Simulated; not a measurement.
# AlGaN2: what the fields show

```cif
data_structure
_symmetry_space_group_name_H-M 'P 1'
_symmetry_Int_Tables_number 1
_cell_length_a 4.4230
_cell_length_b 4.4443
_cell_length_c 4.4443
_cell_angle_alpha 90.000
_cell_angle_beta 90.000
_cell_angle_gamma 90.000
_cell_volume 87.36
loop_
_atom_site_label
_atom_site_type_symbol
_atom_site_fract_x
_atom_site_fract_y
_atom_site_fract_z
_atom_site_occupancy
Al1 Al 0.50000 0.50000 0.00000 1
Al2 Al 0.50000 0.00000 0.50000 1
Ga1 Ga 0.00000 0.50000 0.50000 1
Ga2 Ga 0.00000 0.00000 0.00000 1
N1 N 0.73960 0.25000 0.75000 1
N2 N 0.73960 0.75000 0.25000 1
N3 N 0.26040 0.75000 0.75000 1
N4 N 0.26040 0.25000 0.25000 1
```

Space group P-4m2; a structure from a database of computed crystals, not necessarily the ambient phase; PAW files of the earlier set (soft_1).

Theory: DFT PBEsol, scalar-relativistic, plane waves, PAW.

Core electrons are frozen (PAW), and the valence fields are smoothed inside the atomic spheres.

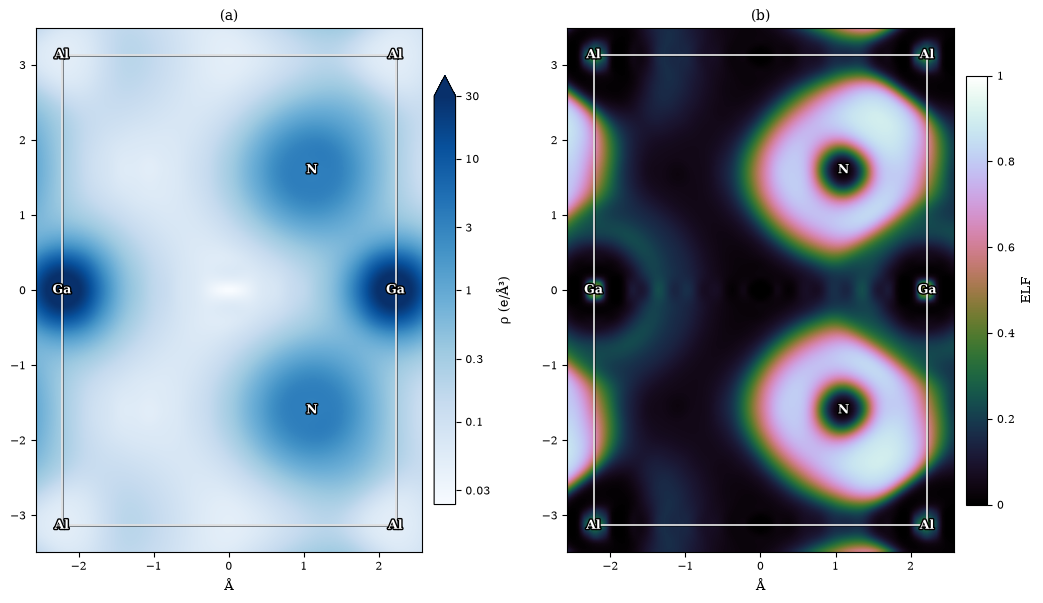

Figure 1. (a) valence pseudo-density; (b) ELF on the (110) plane of the calculation cell.

Q: Describe what can be read from this map.

A: The section cuts through Al, Ga and N sites. Al–N (1.90 Å): ρ is about 0.68 e/Å³ halfway; the ELF peaks at about 0.90 between the atoms (a polar covalent bond). Ga–N (1.95 Å): the density is about 0.73 e/Å³ at the midpoint; the ELF peaks at about 0.85 in the valence shell of N, 0.7 Å from its nucleus, and is about 0.45 at the midpoint. Between the atoms the lowest density in this plane is 0.02 e/Å³.

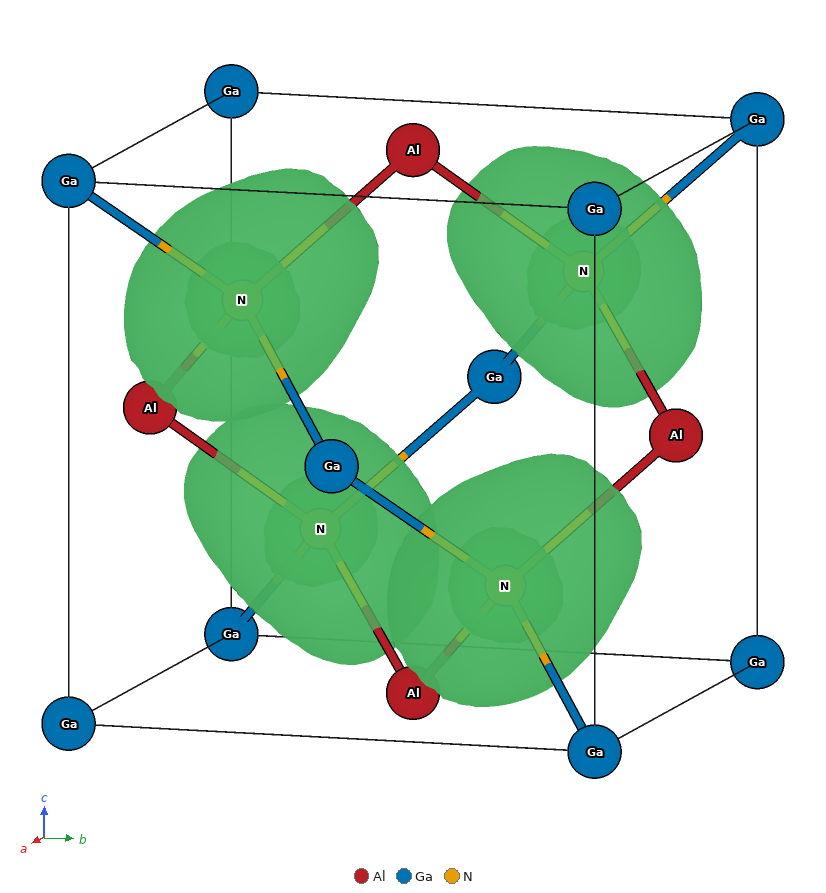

Figure 2. Isosurface of the electron localisation function at 0.7 (green), seen slightly off an axis. Core shells and regions of very low density are left out. Sticks mark near contacts.

Q: What do the ELF domains correspond to?

A: At this value the surface marks out four regions on N in which the atom's valence shell and bonds are merged, counted in one cell of 8 atoms. Regions shared between cells count once.

Q: Metal or insulator at this level of theory?

A: It is gapped, with a Kohn–Sham gap of 2.8 eV on the k-point mesh (the band edges may lie off the mesh, which would make the gap smaller).

The PBEsol single point behind this (8 atoms in its input) took 14 s of wall time on 2 threads of Arm Neoverse N1, with a peak memory of 0.37 GiB. The command was `dft run input.yaml --threads 2 --pin off --max-ram 4096MiB --backend cpu --events-out ev --progress --plain --runs-dir out`. The host was shared with other jobs. The program was a development build.
